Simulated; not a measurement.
**Single-point calculation of GdIr3**

- system: GdIr3 (Pm-3m, 4 atoms in the cell)
- method: DFT, PBE, PAW with the program's default frozen-core files, fully relativistic files with spin-orbit coupling

The structure derives from a Materials Project entry. It belongs to a series of runs on one base structure; here: spin-orbit coupling, moments along 001, PAW files. Figures and captions count atoms from 1; the log counts them from 0 in places.

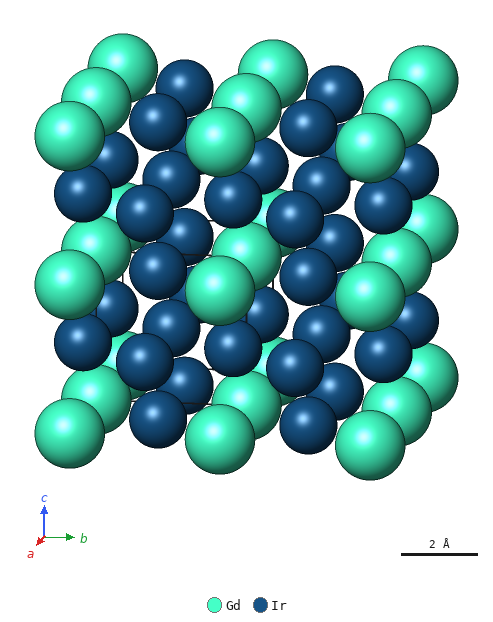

Fig. 1: The input geometry (spheres-only view of the cell of the calculation, repeated 2 × 2 × 2, seen slightly off an axis).

The input:
```yaml
crystal:
  lattice:
    - [4.0564312367, 0.0, 0.0]
    - [0.0, 4.0564312367, 0.0]
    - [0.0, 0.0, 4.0564312367]
  atoms:
    - { symbol: Gd, position: [0.0, 0.0, 0.0], spin: 6.9, spin_axis: [0.0, 0.0, -1.0] }
    - { symbol: Ir, position: [0.0, 0.5, 0.5] }
    - { symbol: Ir, position: [0.5, 0.5, 0.0] }
    - { symbol: Ir, position: [0.5, 0.0, 0.5] }
magnetization:
  noncollinear: true
  spin_orbit: true
kpoints:
  mp_grid: { grid: [8, 8, 8] }
scf:
  occupations: { method: fermi_dirac, width: 0.1 }
  convergence: { dr2_threshold: 1.0e-09 }
  max_iter: 120
hamiltonian:
  xc: pbe
  pseudopotentials: { kind: paw_fr }
output:
  eigenvalues: false
  hubbard: { sites: [{ species: Gd, l: f }, { species: Ir, l: d }] }
```

Launch command:
```bash
dft run input.yaml --threads 2 --pin off --max-ram 6144MiB --backend cpu --events-out ev --progress --plain --runs-dir out
```

The program's output:
```
settings of this run that can trade accuracy for cost: output.eigenvalues: false. Do not mix this run's numbers with those of runs without the same settings; the input reference describes each key
Gd: projections on atomic orbitals take those of the free atom [Kr 4d10] 4f7 5s2 5p6 5d1 6s2, of charge +0.00 (hamiltonian.pseudopotentials.projection_atoms); the dataset's partial waves leave at most 3.2e-4 of an orbital's norm unspanned inside its sphere
Engine: dft, x86_64-unknown-linux-gnu
Pseudopotentials: kind: paw_fr
Pseudopotential: Gd, paw_fr, valence charge 18, recommended cutoff 420 eV (normal), Gd.paw#standard-fr
Pseudopotential: Ir, paw_fr, valence charge 17, recommended cutoff 420 eV (normal), Ir.paw#standard-fr
Functional definition: PBE
  parameter kappa = 0.804
  parameter beta = 0.06672455060314922
  exchange = pbe_x(kappa = kappa, mu = beta*pi^2/3)
  correlation = pbe_c(beta = beta)
Crystal: 4 atoms, lattice volume = 66.747 Å³
Basis set: ecut = 420 eV, 1309 PW (Γ)
Bands: 84, of which v1, the nominal top of the filled ones, is band 69 counted from 1 (68 counted from 0)
Symmetry: 8 space group operations + 8 with time reversal
Magnetic group: BNS 123.345 (UNI 1005), of the structure as read, at distance tolerance 4.1e-5 Å
k-points: 75 of 512 (time reversal used)
Projection manifold: j_resolved (fully-relativistic pseudo-atomic orbitals)
Non-local potential: Gd, projectors of the file, l = 0: 3, l = 1: 4, l = 2: 4, l = 3: 6
Non-local potential: Ir, projectors of the file, l = 0: 3, l = 1: 4, l = 2: 4, l = 3: 2
PAW form: soft (Blöchl's): semilocal exchange-correlation on the pseudo side does not see the compensation charge
PAW one-centre angular grid: Gd, 590 points (default); XC on 64 Gauss nodes
PAW one-centre angular grid: Ir, 590 points (default); XC on 64 Gauss nodes
Initial density: superposition of atomic densities (chi_scale 0.1, normalization cell, long waves kept (reshape's long-wave potential 0.00 eV rms))
Starting moments: Σ|m| = 6.9 μB on 1 of 4 sites
Initial wavefunctions: pseudopotential atomic-orbital guess
Functional: x = pbe(κ = 0.804, μ = 0.2195149727645171), c = pbe(β = 0.06672455060314922)
SCF iter   1: F=—  HF=-45246.841706 eV  |F-HF|=—  |Δ(HF+E_count)|=         —  Δρ=3.22e-1  dr2=1.13e2  dr2_m=2.72e0  ethr=3.10e-3  |M|=4.60e0 ∫|m|=4.66e0 μB  |m|>n=0.0e0 m-floor=0.0e0 τ_xc=0.0e0 mc-row=0.0e0  β_m=0.30  ⟨swp⟩=6.0  Hψ=26689  notcnv=0
preconditioner: auto → Kerker (q_TF=auto, 2.743 Å⁻¹)  [metal: Δε(μ)=0.002 eV  Ē_g=6.729 eV  σ=0.100 eV  W_gap=0.00  n_scr=26 (ndim 8)  ℏωp=29.8 eV  f_vac=0.000  D(μ)=10.02/eV (n_scr^D=170)]
spin=Noncollinear: Kerker preconditioning applied to the charge; magnetization (m_x, m_y, m_z) channels mix plain (no charge-response kernel on spin).
SCF iter   2: F=—  HF=-45271.872144 eV  |F-HF|=—  |Δ(HF+E_count)|=    2.50e1  Δρ=8.42e-1  dr2=5.11e2  dr2_m=2.34e1  ethr=3.10e-3  |M|=9.23e-1 ∫|m|=9.71e-1 μB  |m|>n=0.0e0 m-floor=0.0e0 τ_xc=2.3e-3 mc-row=0.0e0  β_m=0.30  ⟨swp⟩=8.8  Hψ=16505  notcnv=0  defer=34
SCF iter   3: F=—  HF=-45243.114914 eV  |F-HF|=—  |Δ(HF+E_count)|=    2.88e1  Δρ=3.75e-1  dr2=6.50e0  dr2_m=2.16e1  ethr=3.10e-3  |M|=6.30e0 ∫|m|=6.36e0 μB  |m|>n=0.0e0 m-floor=0.0e0 τ_xc=1.5e-3 mc-row=0.0e0  β_m=1.00  ⟨swp⟩=4.6  Hψ=16405  notcnv=0  defer=6
SCF iter   4: F=—  HF=-45240.585528 eV  |F-HF|=—  |Δ(HF+E_count)|=    2.53e0  Δρ=8.49e-2  dr2=6.08e0  dr2_m=3.02e-1  ethr=3.10e-3  |M|=6.20e0 ∫|m|=6.22e0 μB  |m|>n=0.0e0 m-floor=0.0e0 τ_xc=2.2e-3 mc-row=0.0e0  β_m=1.00  ⟨swp⟩=3.0  Hψ=12578  notcnv=0  defer=2
SCF iter   5: F=—  HF=-45243.007403 eV  |F-HF|=—  |Δ(HF+E_count)|=    2.42e0  Δρ=1.11e-1  dr2=4.09e-1  dr2_m=1.90e0  ethr=3.10e-3  |M|=6.62e0 ∫|m|=6.83e0 μB  |m|>n=0.0e0 m-floor=0.0e0 τ_xc=2.0e-3 mc-row=0.0e0  β_m=1.00  ⟨swp⟩=3.5  Hψ=12184  notcnv=0  defer=2
SCF iter   6: F=—  HF=-45243.350604 eV  |F-HF|=—  |Δ(HF+E_count)|=   3.43e-1  Δρ=7.44e-2  dr2=3.93e0  dr2_m=1.37e-1  ethr=5.93e-4  |M|=6.22e0 ∫|m|=6.81e0 μB  |m|>n=0.0e0 m-floor=0.0e0 τ_xc=2.1e-3 mc-row=0.0e0  β_m=0.30  ⟨swp⟩=4.6  Hψ=12935  notcnv=0  defer=7
SCF iter   7: F=—  HF=-45244.061040 eV  |F-HF|=—  |Δ(HF+E_count)|=   7.10e-1  Δρ=2.39e-2  dr2=1.64e-1  dr2_m=8.73e-2  ethr=5.93e-4  |M|=6.68e0 ∫|m|=7.05e0 μB  |m|>n=0.0e0 m-floor=0.0e0 τ_xc=1.6e-3 mc-row=0.0e0  β_m=1.00  ⟨swp⟩=3.7  Hψ=12326  notcnv=0  defer=124
SCF iter   8: F=—  HF=-45244.493228 eV  |F-HF|=—  |Δ(HF+E_count)|=   4.32e-1  Δρ=8.91e-3  dr2=6.71e-2  dr2_m=1.61e-3  ethr=2.37e-4  |M|=6.71e0 ∫|m|=7.08e0 μB  |m|>n=0.0e0 m-floor=0.0e0 τ_xc=1.5e-3 mc-row=0.0e0  β_m=1.00  ⟨swp⟩=2.1  Hψ=7529  notcnv=0  defer=85
SCF iter   9: F=—  HF=-45244.849934 eV  |F-HF|=—  |Δ(HF+E_count)|=   3.57e-1  Δρ=5.64e-3  dr2=2.45e-2  dr2_m=1.97e-4  ethr=9.73e-5  |M|=6.73e0 ∫|m|=7.09e0 μB  |m|>n=0.0e0 m-floor=0.0e0 τ_xc=1.3e-3 mc-row=0.0e0  β_m=0.30  ⟨swp⟩=2.3  Hψ=11016  notcnv=0  defer=40
Mixer restart at iter 9: flushing history
spin-set hold released at iteration 9 (site moments contracting): the magnetisation degrees of freedom join the quasi-Newton model from the next iteration; the mixer history was flushed
SCF iter  10: F=—  HF=-45245.044060 eV  |F-HF|=—  |Δ(HF+E_count)|=   1.94e-1  Δρ=2.07e-3  dr2=3.71e-3  dr2_m=4.62e-4  ethr=3.55e-5  |M|=6.74e0 ∫|m|=7.08e0 μB  |m|>n=0.0e0 m-floor=0.0e0 τ_xc=1.1e-3 mc-row=0.0e0  β_m=0.65  ⟨swp⟩=2.1  Hψ=10900  notcnv=0  defer=27
SCF iter  11: F=—  HF=-45245.268245 eV  |F-HF|=—  |Δ(HF+E_count)|=   2.24e-1  Δρ=8.72e-3  dr2=5.84e-2  dr2_m=7.95e-4  ethr=5.38e-6  |M|=6.75e0 ∫|m|=7.11e0 μB  |m|>n=0.0e0 m-floor=0.0e0 τ_xc=6.5e-4 mc-row=0.0e0  β_m=0.49  ⟨swp⟩=3.5  Hψ=15861  notcnv=0  defer=36
SCF iter  12: F=—  HF=-45245.244594 eV  |F-HF|=—  |Δ(HF+E_count)|=   2.37e-2  Δρ=8.16e-4  dr2=7.81e-4  dr2_m=5.76e-5  ethr=5.38e-6  |M|=6.77e0 ∫|m|=7.09e0 μB  |m|>n=0.0e0 m-floor=0.0e0 τ_xc=6.5e-4 mc-row=0.0e0  β_m=0.75  ⟨swp⟩=3.1  Hψ=13775  notcnv=0  defer=88
SCF iter  13: F=—  HF=-45245.244406 eV  |F-HF|=—  |Δ(HF+E_count)|=   1.88e-4  Δρ=2.89e-4  dr2=8.91e-5  dr2_m=5.58e-6  ethr=1.13e-6  |M|=6.77e0 ∫|m|=7.08e0 μB  |m|>n=0.0e0 m-floor=0.0e0 τ_xc=6.0e-4 mc-row=0.0e0  β_m=0.84  ⟨swp⟩=2.1  Hψ=7993  notcnv=0  defer=88
SCF iter  14: F=—  HF=-45245.244400 eV  |F-HF|=—  |Δ(HF+E_count)|=   6.85e-6  Δρ=1.07e-4  dr2=4.59e-6  dr2_m=7.38e-7  ethr=1.29e-7  |M|=6.77e0 ∫|m|=7.08e0 μB  |m|>n=0.0e0 m-floor=0.0e0 τ_xc=5.7e-4 mc-row=0.0e0  β_m=0.92  ⟨swp⟩=2.0  Hψ=9498  notcnv=0  defer=88
SCF iter  15: F=—  HF=-45245.244403 eV  |F-HF|=—  |Δ(HF+E_count)|=   2.97e-6  Δρ=4.52e-5  dr2=1.49e-6  dr2_m=8.66e-8  ethr=6.65e-9  |M|=6.77e0 ∫|m|=7.08e0 μB  |m|>n=0.0e0 m-floor=0.0e0 τ_xc=5.5e-4 mc-row=0.0e0  β_m=0.92  ⟨swp⟩=2.0  Hψ=9523  notcnv=0  defer=88
SCF iter  16: F=—  HF=-45245.244402 eV  |F-HF|=—  |Δ(HF+E_count)|=   1.97e-7  Δρ=1.63e-5  dr2=3.11e-7  dr2_m=1.50e-8  ethr=2.16e-9  |M|=6.77e0 ∫|m|=7.08e0 μB  |m|>n=0.0e0 m-floor=0.0e0 τ_xc=5.5e-4 mc-row=0.0e0  β_m=0.90  ⟨swp⟩=2.0  Hψ=8903  notcnv=0  defer=88
SCF iter  17: F=—  HF=-45245.244402 eV  |F-HF|=—  |Δ(HF+E_count)|=   7.87e-9  Δρ=1.15e-5  dr2=1.67e-7  dr2_m=4.79e-9  ethr=4.51e-10  |M|=6.77e0 ∫|m|=7.08e0 μB  |m|>n=0.0e0 m-floor=0.0e0 τ_xc=5.5e-4 mc-row=0.0e0  β_m=0.82  ⟨swp⟩=2.0  Hψ=9589  notcnv=0  defer=88
SCF iter  18: F=—  HF=-45245.244402 eV  |F-HF|=—  |Δ(HF+E_count)|=   7.52e-9  Δρ=3.33e-6  dr2=7.55e-9  dr2_m=1.15e-9  ethr=2.42e-10  |M|=6.77e0 ∫|m|=7.08e0 μB  |m|>n=0.0e0 m-floor=0.0e0 τ_xc=5.5e-4 mc-row=0.0e0  β_m=0.91  ⟨swp⟩=2.0  Hψ=9454  notcnv=0  defer=88
iter 19 met the thresholds in force, and the SCF goes on: an eigenvalue changes by 0.06 meV, over its tolerance of 0.05 meV (output.eigenvalues, Limitations)
SCF iter  19: F=-45245.244402 eV  HF=-45245.244402 eV  |F-HF|=1.46e-11  |Δ(HF+E_count)|=  2.47e-10  Δρ=8.60e-7  dr2=2.01e-10  dr2_m=1.17e-10  ethr=1.45e-12  |M|=6.77e0 ∫|m|=7.08e0 μB  |m|>n=0.0e0 m-floor=0.0e0 τ_xc=5.5e-4 mc-row=0.0e0  β_m=0.94  ⟨swp⟩=2.1  Hψ=18981  notcnv=0
SCF iter  20: F=-45245.244402 eV  HF=-45245.244402 eV  |F-HF|=2.91e-11  |Δ(HF+E_count)|=  1.16e-10  Δρ=2.58e-7  dr2=5.38e-11  dr2_m=1.06e-11  ethr=1.00e-12  |M|=6.77e0 ∫|m|=7.08e0 μB  |m|>n=0.0e0 m-floor=0.0e0 τ_xc=5.5e-4 mc-row=0.0e0  ⟨swp⟩=1.1  Hψ=15370  notcnv=0
SCF 1 converged in 20 iterations: F = -45245.244402 eV  dr2 = 5.38e-11
  greatest PAW one-centre occupation: 1.000 electrons in one spin orbital (limit 2), on the Ir atom at site 3 (counted from 0), in its partial waves of l = 0
```

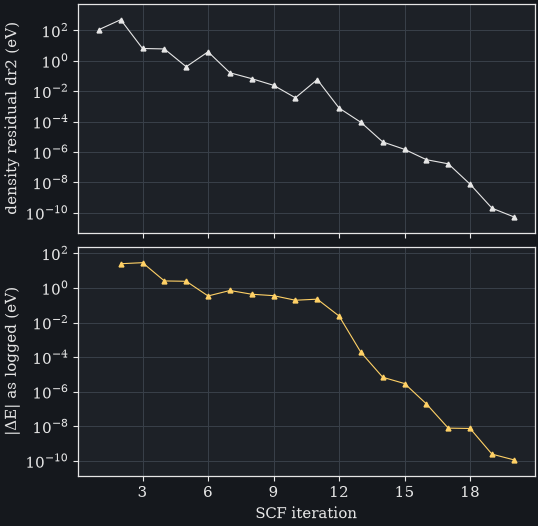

Fig. 2: Convergence of the self-consistent field: density residual dr2 and size of the energy change against the SCF iteration. The residual falls unevenly and jumps up by a factor of two or more 3 times on the way down.

```
SCF converged after 20 iterations
an eigenvalue changed by more than its tolerance at an iteration that met the thresholds in force, so the SCF went on 1 time: the last check found none over its tolerance
Magnetization: |M| = 6.7717 μB,  M = (+0.0000, -0.0000, -6.7717) μB
Absolute magnetization: 7.0813 μB (∫|m|, with the PAW one-centre terms)
  site 0: m = (-0.0000, -0.0000, -6.8269) μB, |m| = 6.8269 μB  (R = 1.18 Å)
  site 1: m = (-0.0000, -0.0000, +0.0502) μB, |m| = 0.0502 μB  (R = 1.18 Å)
  site 2: m = (+0.0000, -0.0000, +0.0479) μB, |m| = 0.0479 μB  (R = 1.18 Å)
  site 3: m = (-0.0000, -0.0000, +0.0502) μB, |m| = 0.0502 μB  (R = 1.18 Å)
Free energy (F): -45245.244402 eV
Harris-Foulkes:  -45245.244402 eV  (|F-HF|=2.91e-11)
Internal energy: -45245.110716 eV  (E = F + TS)
E sigma→0 (E₀):  -45245.177559 eV
Entropy (-TS):   -0.133687 eV (-33.422 meV/atom)
Fermi energy:    21.625214 eV
--- Per-component energies (eV) ---
  E_band       = -253.666240
  E_kinetic    = 2277.576778
  E_local      = -5078.038656  (includes V_loc(G=0)·N_el)
  E_nonlocal   = 482.779014
  E_hartree    = 2005.894350
  E_xc         = -1038.814640
  E_vxc        = -1155.773948  (∫ρ·V_xc dr)
  E_paw        = -34205.557859  (= ΣΔE_a)
  E_vpaw       = -791.998223  (= ΣTr[D̂ρ^β])
  E_aug_tail   = 0.000229  (compensation charges beyond the density's cutoff)
  E_ewald      = -9688.949933
  E_smearing   = -0.133687  (= −TS)
  E_closure    = 0.000000  (closes the sum)
  Σ components = -45245.244402   (vs F -45245.244402, Δ=0.00e0)
--- Occupation matrices: 4 shells (Löwdin-built; ε = 2.00e-2, provisional) ---
  Gd0 f_4F: site group Oh (m-3m)
  Gd0 f_4F spinor Tr n = 7.1550  λ = 0.016 0.017 0.017 0.018 0.036 0.037 0.038 0.994 0.994 0.995 0.997 0.998 0.998 0.999  [7× z3 0.14 (T2u 0.43) G3/2u(0.56) | 7× x(x2-3y2) 0.14 (T1u 0.43) G3/2u(0.58)]
  Ir1 d_5D: site group D4h (4/mmm)
  Ir1 d_5D spinor Tr n = 7.8755  λ = 0.695 0.696 0.710 0.719 0.749 0.750 0.868 0.891 0.897 0.902  [4× xz 0.44 (T2g 0.88) E3/2g(0.50) | 2× z2 0.64 (Eg 0.85) E3/2g(1.00) | x2-y2 0.61 (Eg 0.81) E1/2g(1.00) | 3× yz 0.60 (T2g 0.65) E3/2g(0.67)]
  Ir2 d_5D: site group D4h (4/mmm)
  Ir2 d_5D spinor Tr n = 7.8755  λ = 0.694 0.696 0.711 0.718 0.746 0.752 0.868 0.890 0.897 0.902  [4× xz 0.44 (T2g 0.89) E1/2g(0.50) | 2× x2-y2 0.84 (Eg 0.84) E3/2g(1.00) | z2 0.81 (Eg 0.81) E1/2g(1.00) | 3× xy 0.60 (T2g 0.65) E3/2g(0.67)]
  Ir3 d_5D: site group D4h (4/mmm)
  Ir3 d_5D spinor Tr n = 7.8755  λ = 0.695 0.696 0.710 0.719 0.749 0.750 0.868 0.891 0.897 0.902  [4× yz 0.44 (T2g 0.88) E3/2g(0.50) | 2× z2 0.64 (Eg 0.85) E3/2g(1.00) | x2-y2 0.61 (Eg 0.81) E1/2g(1.00) | 3× xz 0.60 (T2g 0.65) E3/2g(0.67)]
  Tr n, λ and their labels are of the run-group-symmetrised matrices; stabiliser: 16 of 96 elements of G0×{1,Θ} (closed), max defect 3.6e-15 at τ = 4.2e-3
settings of this run that can trade accuracy for cost: output.eigenvalues: false. Do not mix this run's numbers with those of runs without the same settings; the input reference describes each key
```

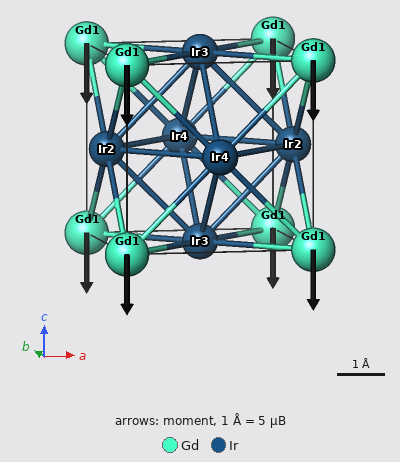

Fig. 3: Magnetic moments of the sites as black arrows (ball-and-stick view of the cell of the calculation, seen slightly off an axis; atoms are numbered from 1 in the order of the input); small moments hardly show. Site moments: Gd1 (6.55 μB). They are counted near the atoms and needn't add up to the moment of the cell.

Key numbers:

| quantity | value |
| --- | --- |
| outcome | converged |
| space group (tolerance 0.01 Å) | Pm-3m (221) |
| electrons treated | 69 |
| free energy | −45245.2444 eV |
| Fermi energy | 21.625 eV |
| net moment of the cell | 6.77 μB |
| integrated absolute moment | 7.08 μB |
| hardware | 2 threads of Intel Xeon (Granite Rapids), 32 GiB of memory available, shared host |
| wall time | 69 s (CPU time 2.3 min) |
| peak memory | 1.1 GiB |
